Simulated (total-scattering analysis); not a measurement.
# Disordered Zn₅₀S₂₅Se₂₅: G(r) peak by peak

Disordered Zn₅₀S₂₅Se₂₅ at 1200 K, in a periodic box of 600 atoms; classical molecular dynamics, Stillinger-Weber II-VI potential (Zhou et al., Phys. Rev. B 88, 085309 (2013)). The density is 4.41 g/cm³. All curves are averages over 8.0 ps. How it was made: 600 atoms placed at random at 4.56 g/cm³, melted at 2600 K for 8 ps, cooled at 50 K/ps.

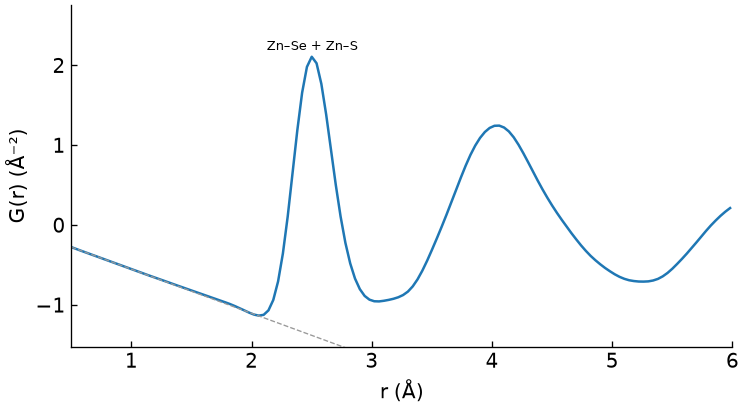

Here the peak at 2.50 Å comes mainly from Zn–Se and Zn–S pairs together. The dashed line is −4πρ₀r, with 0.0440 atoms per Å³; G(r) runs along it at small r, where there are no pairs. The curve includes the broadening of a measurement up to Q = 25 Å⁻¹ with a Lorch window. It is the one for X-rays.

Unless a measurement is named, the values are calculated.

Measured cost: 2.1 min on 1 thread of Arm Neoverse V1, shared host (LAMMPS, dynamics of 91800 steps in all, Zn2SeS, 600 atoms).
